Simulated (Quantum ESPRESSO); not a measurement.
## Angle-resolved view of the (001) face of hcp Zn (6-atom slab)

Wanted: the bands by layer, the work function or ionisation potential, and valence spectra of the (001) face of hcp Zn (6-atom slab).

Program: Quantum ESPRESSO 7.5. Level of theory: DFT, PBEsol, plane waves, ultrasoft GBRV pseudopotentials, scalar-relativistic. Results are calculated unless marked as measured.

The database entry behind the starting cell differs from later determinations by our own check (about 0.3 % long), so it need not match the best structure at ambient conditions.

## (1) The structure

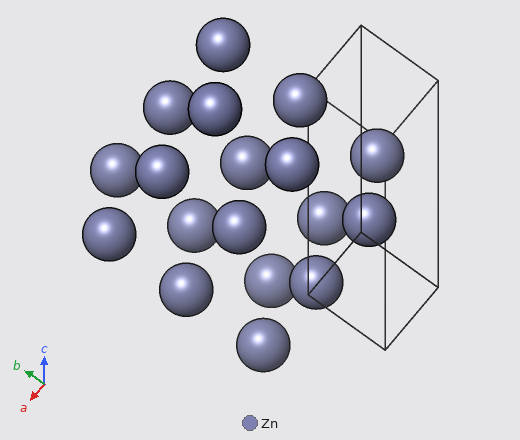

The starting structure, seen from a free direction (zinc blue). 3×3×1 cells are drawn.

## (2) The crystal that the slab is cut from

The crystal itself, as given and without relaxation, is the reference for what the surface changes.

scf.in

```
&control
  calculation = 'scf'
  prefix = 'pes'
  outdir = './tmp'
  pseudo_dir = './pp'
  tprnfor = .true.
  tstress = .true.
/
&system
  ibrav = 0
  nat = 2
  ntyp = 1
  ecutwfc = 40.0
  ecutrho = 200.0
  occupations = 'smearing'
  nbnd = 24
  smearing = 'fd'
  degauss = 0.00367
/
&electrons
  conv_thr = 1.2e-08
  mixing_beta = 0.5
  electron_maxstep = 120
/
ATOMIC_SPECIES
Zn 65.3800 zn_pbesol_v1.uspp.F.UPF
CELL_PARAMETERS angstrom
 2.670000000 0.000000000 0.000000000
 -1.335000000 2.312287828 0.000000000
 0.000000000 0.000000000 4.966000000
ATOMIC_POSITIONS crystal
Zn 0.666666667 0.333333333 0.750000000
Zn 0.333333333 0.666666667 0.250000000
K_POINTS automatic
12 12 6 0 0 0
```

On the command line:

```sh
> OMP_NUM_THREADS=1 mpirun -n 4 pw.x -nk 4 -in scf.in > scf.out
```

What it wrote:

```text
Program PWSCF v.7.5 starts

     This program is part of the open-source Quantum ESPRESSO suite
     for quantum simulation of materials; please cite
         "P. Giannozzi et al., J. Phys.:Condens. Matter 21 395502 (2009);
         "P. Giannozzi et al., J. Phys.:Condens. Matter 29 465901 (2017);
         "P. Giannozzi et al., J. Chem. Phys. 152 154105 (2020);
          URL
     in publications or presentations arising from this work. More details at

     Parallel version (MPI & OpenMP), running on       4 processor cores
     Number of MPI processes:                 4
     Threads/MPI process:                     1

     MPI processes distributed on     1 nodes
     137475 MiB available memory on the printing compute node when the environment starts

     Current dimensions of program PWSCF are:
     Max number of different atomic species (ntypx) = 10
     Max number of k-points (npk) =  40000
     Max angular momentum in pseudopotentials (lmaxx) =  4
     Message from routine setup:
     using ibrav=0 with symmetry is DISCOURAGED, use correct ibrav instead

     K-points division:     npool     =       4
     Subspace diagonalization in iterative solution of the eigenvalue problem:
     a serial algorithm will be used

     G-vector sticks info
     --------------------
     sticks:   dense  smooth     PW     G-vecs:    dense   smooth      PW
     Sum         349     283     91                 9871     7075    1311

     Using Slab Decomposition

     bravais-lattice index     =            0
     lattice parameter (alat)  =       5.0456  a.u.
     unit-cell volume          =     206.8981 (a.u.)^3
     number of atoms/cell      =            2
     number of atomic types    =            1
     number of electrons       =        40.00
     number of Kohn-Sham states=           24
     kinetic-energy cutoff     =      40.0000  Ry
     charge density cutoff     =     200.0000  Ry
     scf convergence threshold =      1.2E-08
     mixing beta               =       0.5000
     number of iterations used =            8  plain     mixing
     Exchange-correlation= SLA  PW   PSX  PSC
                           (   1   4  10   8   0   0   0)

     celldm(1)=   5.045569  celldm(2)=   0.000000  celldm(3)=   0.000000
     celldm(4)=   0.000000  celldm(5)=   0.000000  celldm(6)=   0.000000

     crystal axes: (cart. coord. in units of alat)
               a(1) = (   1.000000   0.000000   0.000000 )
               a(2) = (  -0.500000   0.866025   0.000000 )
               a(3) = (   0.000000   0.000000   1.859925 )

     reciprocal axes: (cart. coord. in units 2 pi/alat)
               b(1) = (  1.000000  0.577350 -0.000000 )
               b(2) = (  0.000000  1.154701  0.000000 )
               b(3) = (  0.000000 -0.000000  0.537656 )

     PseudoPot. # 1 for Zn read from file:
     ./pp/zn_pbesol_v1.uspp.F.UPF
     Pseudo is Ultrasoft, Zval = 20.0
     Generated by new atomic code, or converted to UPF format
     Using radial grid of  943 points,  6 beta functions with:
                l(1) =   0
                l(2) =   0
                l(3) =   1
                l(4) =   1
                l(5) =   2
                l(6) =   2
     Q(r) pseudized with  8 coefficients,  rinner =    1.100   1.100   1.100
                                                       1.100   1.100

     atomic species   valence    mass     pseudopotential
     Zn               20.00    65.38000     Zn( 1.00)

     24 Sym. Ops., with inversion, found (12 have fractional translation)

   Cartesian axes

     site n.     atom                  positions (alat units)
         1        Zn     tau(   1) = (   0.5000000   0.2886751   1.3949438  )
         2        Zn     tau(   2) = (  -0.0000000   0.5773503   0.4649813  )

     number of k points=    76  Fermi-Dirac smearing, width (Ry)=  0.0037
                       cart. coord. in units 2pi/alat
        k(    1) = (   0.0000000   0.0000000   0.0000000), wk =   0.0023148
        k(    2) = (   0.0000000   0.0000000   0.0896093), wk =   0.0046296
        k(    3) = (   0.0000000   0.0000000   0.1792187), wk =   0.0046296
        k(    4) = (   0.0000000   0.0000000  -0.2688280), wk =   0.0023148
        k(    5) = (   0.0000000   0.0962250   0.0000000), wk =   0.0138889
        k(    6) = (   0.0000000   0.0962250   0.0896093), wk =   0.0277778
        k(    7) = (   0.0000000   0.0962250   0.1792187), wk =   0.0277778
        k(    8) = (   0.0000000   0.0962250  -0.2688280), wk =   0.0138889
        k(    9) = (   0.0000000   0.1924501   0.0000000), wk =   0.0138889
        k(   10) = (   0.0000000   0.1924501   0.0896093), wk =   0.0277778
        k(   11) = (   0.0000000   0.1924501   0.1792187), wk =   0.0277778
        k(   12) = (   0.0000000   0.1924501  -0.2688280), wk =   0.0138889
        k(   13) = (   0.0000000   0.2886751   0.0000000), wk =   0.0138889
        k(   14) = (   0.0000000   0.2886751   0.0896093), wk =   0.0277778
        k(   15) = (   0.0000000   0.2886751   0.1792187), wk =   0.0277778
        k(   16) = (   0.0000000   0.2886751  -0.2688280), wk =   0.0138889
[...]
k(   69) = (   0.2500000   0.5292377   0.0000000), wk =   0.0277778
        k(   70) = (   0.2500000   0.5292377   0.0896093), wk =   0.0555556
        k(   71) = (   0.2500000   0.5292377   0.1792187), wk =   0.0555556
        k(   72) = (   0.2500000   0.5292377  -0.2688280), wk =   0.0277778
        k(   73) = (   0.3333333   0.5773503   0.0000000), wk =   0.0046296
        k(   74) = (   0.3333333   0.5773503   0.0896093), wk =   0.0092593
        k(   75) = (   0.3333333   0.5773503   0.1792187), wk =   0.0092593
        k(   76) = (   0.3333333   0.5773503  -0.2688280), wk =   0.0046296

     Dense  grid:     9871 G-vectors     FFT dimensions: (  24,  24,  48)

     Smooth grid:     7075 G-vectors     FFT dimensions: (  24,  24,  40)

     Estimated max dynamical RAM per process >      21.70 MB

     Estimated total dynamical RAM >      79.57 MB

     Initial potential from superposition of free atoms

     starting charge      39.9997, renormalised to      40.0000
     Starting wfcs are   26 randomized atomic wfcs

     total cpu time spent up to now is        2.6 secs

     per-process dynamical memory:    19.1 Mb

     Self-consistent Calculation

     iteration #  1     ecut=    40.00 Ry     beta= 0.50
     Davidson diagonalization with overlap
     ethr =  1.00E-02,  avg # of iterations =  2.7

     Threshold (ethr) on eigenvalues was too large:
     Diagonalizing with lowered threshold

     Davidson diagonalization with overlap
[...]
6.1113   6.1113   6.1113   6.1113  17.7259  17.7259  31.7928  31.7929

          k = 0.0000 0.0962 0.0000 (   879 PWs)   bands (ev):

  -113.0003-112.9995 -67.3175 -67.3059 -67.2996 -67.2983 -67.2983 -67.2969
     3.0598   4.7708   5.4042   5.5905   5.6377   5.6570   5.7038   5.9457
     5.9727   6.0878   6.1985   9.9135  10.2687  26.8437  27.4735  28.9515

          k = 0.0000 0.0962 0.0896 (   867 PWs)   bands (ev):

  -113.0003-112.9995 -67.3168 -67.3067 -67.2995 -67.2984 -67.2982 -67.2970
     3.2242   4.7576   5.4065   5.5847   5.6279   5.6544   5.6963   5.9706
     5.9937   6.0665   6.1875   8.1722  12.3849  24.4373  27.6649  29.1304

          k = 0.0000 0.0962 0.1792 (   871 PWs)   bands (ev):

  -113.0001-112.9997 -67.3147 -67.3089 -67.2993 -67.2986 -67.2980 -67.2972
     3.6890   4.6666   5.4348   5.5807   5.6046   5.6531   5.6788   5.9385
     6.0449   6.0608   6.1550   6.7663  14.9992  21.1000  28.1679  29.6603

          k = 0.0000 0.0962-0.2688 (   872 PWs)   bands (ev):

  -112.9999-112.9999 -67.3118 -67.3118 -67.2989 -67.2989 -67.2976 -67.2976
     4.2992   4.2992   5.5633   5.5633   5.6339   5.6339   5.6616   5.6616
     6.1043   6.1043   6.1951   6.1951  17.9178  17.9178  28.9925  28.9925

          k = 0.0000 0.1925 0.0000 (   875 PWs)   bands (ev):

  -112.9998-112.9990 -67.3165 -67.3059 -67.3047 -67.3034 -67.2997 -67.2981
[...]
k = 0.0000 0.1925 0.0896 (   873 PWs)   bands (ev):

  -112.9998-112.9991 -67.3158 -67.3067 -67.3045 -67.3033 -67.2996 -67.2983
[...]
k = 0.0000 0.1925 0.1792 (   872 PWs)   bands (ev):

  -112.9996-112.9993 -67.3140 -67.3088 -67.3042 -67.3034 -67.2993 -67.2985
[...]
k = 0.0000 0.1925-0.2688 (   872 PWs)   bands (ev):

  -112.9994-112.9994 -67.3115 -67.3115 -67.3038 -67.3038 -67.2989 -67.2989
[...]
k = 0.0000 0.2887 0.0000 (   887 PWs)   bands (ev):

  -112.9991-112.9985 -67.3149 -67.3115 -67.3102 -67.3060 -67.3016 -67.2999
[...]
k = 0.0000 0.2887 0.0896 (   878 PWs)   bands (ev):

  -112.9991-112.9985 -67.3146 -67.3112 -67.3105 -67.3063 -67.3015 -67.3000
[...]
k = 0.0000 0.2887 0.1792 (   873 PWs)   bands (ev):

  -112.9990-112.9986 -67.3138 -67.3115 -67.3101 -67.3074 -67.3012 -67.3003
[...]
k = 0.0000 0.2887-0.2688 (   876 PWs)   bands (ev):

  -112.9988-112.9988 -67.3126 -67.3126 -67.3087 -67.3087 -67.3007 -67.3007
[...]
k = 0.0000 0.3849 0.0000 (   891 PWs)   bands (ev):

[...]
k = 0.0000 0.3849 0.0896 (   886 PWs)   bands (ev):

[...]
k = 0.0000 0.3849 0.1792 (   878 PWs)   bands (ev):

[...]
k = 0.0000 0.3849-0.2688 (   890 PWs)   bands (ev):

[...]
k = 0.0000 0.4811 0.0000 (   874 PWs)   bands (ev):

[...]
k = 0.0000 0.4811-0.2688 (   890 PWs)   bands (ev):

[...]
k = 0.0000-0.5774 0.0000 (   894 PWs)   bands (ev):

[...]
k = 0.0000-0.5774 0.0896 (   888 PWs)   bands (ev):

[...]
k = 0.0000-0.5774 0.1792 (   882 PWs)   bands (ev):

[...]
k = 0.0000-0.5774-0.2688 (   884 PWs)   bands (ev):

[...]
k = 0.0833 0.1443-0.2688 (   872 PWs)   bands (ev):

[...]
k = 0.0833 0.2406-0.2688 (   874 PWs)   bands (ev):

[...]
k = 0.0833 0.3368-0.2688 (   878 PWs)   bands (ev):

[...]
k = 0.0833 0.4330-0.2688 (   884 PWs)   bands (ev):

[...]
k = 0.0833 0.5292-0.2688 (   890 PWs)   bands (ev):

[...]
k = 0.1667 0.2887-0.2688 (   880 PWs)   bands (ev):

[...]
k = 0.1667 0.3849-0.2688 (   882 PWs)   bands (ev):

[...]
k = 0.1667 0.4811-0.2688 (   878 PWs)   bands (ev):

[...]
k = 0.1667 0.5774-0.2688 (   892 PWs)   bands (ev):

[...]
k = 0.2500 0.4330 0.0896 (   891 PWs)   bands (ev):

[...]
k = 0.2500 0.4330 0.1792 (   888 PWs)   bands (ev):

[...]
k = 0.2500 0.4330-0.2688 (   882 PWs)   bands (ev):

[...]
k = 0.2500 0.5292 0.0000 (   883 PWs)   bands (ev):

  -112.9974-112.9972 -67.3205 -67.3194 -67.3130 -67.3114 -67.3098 -67.3077
[...]
k = 0.2500 0.5292 0.0896 (   887 PWs)   bands (ev):

  -112.9973-112.9972 -67.3206 -67.3196 -67.3131 -67.3117 -67.3093 -67.3076
[...]
k = 0.2500 0.5292 0.1792 (   892 PWs)   bands (ev):

  -112.9973-112.9972 -67.3205 -67.3200 -67.3131 -67.3122 -67.3084 -67.3075
[...]
k = 0.2500 0.5292-0.2688 (   890 PWs)   bands (ev):

  -112.9973-112.9973 -67.3204 -67.3204 -67.3127 -67.3127 -67.3077 -67.3077
[...]
k = 0.3333 0.5774 0.0000 (   885 PWs)   bands (ev):

  -112.9972-112.9972 -67.3180 -67.3167 -67.3167 -67.3153 -67.3086 -67.3086
     5.2656   5.4495   5.4495   5.5265   5.6010   5.6010   5.7939   6.0224
     6.0979   6.0979  13.2235  13.2235  13.3720  18.1357  19.2119  19.2120

          k = 0.3333 0.5774 0.0896 (   876 PWs)   bands (ev):

  -112.9972-112.9972 -67.3178 -67.3169 -67.3169 -67.3155 -67.3084 -67.3084
     5.2956   5.4201   5.4201   5.5262   5.6148   5.6148   5.7911   5.9829
     6.1217   6.1217  13.3650  13.3650  13.5669  17.4130  17.4827  17.4827

          k = 0.3333 0.5774 0.1792 (   903 PWs)   bands (ev):

  -112.9972-112.9972 -67.3173 -67.3173 -67.3173 -67.3160 -67.3079 -67.3079
     5.3740   5.3740   5.3745   5.5150   5.6318   5.6318   5.7899   5.8917
     6.1670   6.1670  13.7717  13.7717  14.1326  16.0509  16.0509  16.1658

          k = 0.3333 0.5774-0.2688 (   894 PWs)   bands (ev):

  -112.9972-112.9972 -67.3176 -67.3176 -67.3166 -67.3166 -67.3077 -67.3077
     5.3546   5.3546   5.4645   5.4645   5.6376   5.6376   5.8150   5.8150
     6.1887   6.1887  14.1646  14.1646  15.0217  15.0217  15.3115  15.3115

     the Fermi energy is    13.3091 ev

!    total energy              =    -922.47767541 Ry
     estimated scf accuracy    <          1.8E-09 Ry
     smearing contrib. (-TS)   =      -0.00031566 Ry
     internal energy E=F+TS    =    -922.47735975 Ry

     The total energy is F=E-TS. E is the sum of the following terms:
     one-electron contribution =    -724.43345505 Ry
     hartree contribution      =     376.24498384 Ry
     xc contribution           =     -83.42051126 Ry
     ewald contribution        =    -490.86837728 Ry

     convergence has been achieved in   8 iterations

     Forces acting on atoms (cartesian axes, Ry/au):

     atom    1 type  1   force =    -0.00000000    0.00000000    0.00000000
     atom    2 type  1   force =     0.00000000   -0.00000000    0.00000000

     Total force =     0.000000     Total SCF correction =     0.000000

     Computing stress (Cartesian axis) and pressure

          total   stress  (Ry/bohr**3)                   (kbar)     P=      -53.82
  -0.00052530  -0.00000000   0.00000000          -77.27       -0.00        0.00
  -0.00000000  -0.00052530   0.00000000           -0.00      -77.27        0.00
   0.00000000   0.00000000  -0.00004689            0.00        0.00       -6.90

     XML data file, charge density, pseudopotentials, collected wavefunctions

     Called by init_run:

     Called by electrons:

     Called by c_bands:

     Called by *egterg:

     Called by h_psi:
                                        0.00s GPU  (     594 calls)

     General routines

     Parallel routines

=------------------------------------------------------------------------------=
   JOB DONE.
=------------------------------------------------------------------------------=
```

Run time: 29 s. Hardware: 4 MPI ranks of Intel Xeon at 2.50GHz (Skylake/Cascade Lake), shared host; 88 s of CPU time.

This step gave:

- free energy: -12550.9482 eV
- Fermi energy: 13.31 eV
- pressure: -5.382 GPa

At this lattice the functional leaves a pressure of -5.4 GPa, which narrows the bands against the functional's own equilibrium.

The run ends at a pressure of -5.38 GPa.

[end of part 1 of 5]

[Logs are printed without paths, hosts, clocks, repeated set-up lines and the standing remarks that a program may print on its own settings, such as how far it seeks lower states.]

[Hosts, paths, dates, database ids (printed as entryN), source tags and the programs' standing remarks are cut or masked in the printed files.]

[Maps of the electrostatic potential energy from the unnamed code leave out the sawtooth potential of an applied field or a dipole correction, so their vacuum need not be flat; work functions include it.]
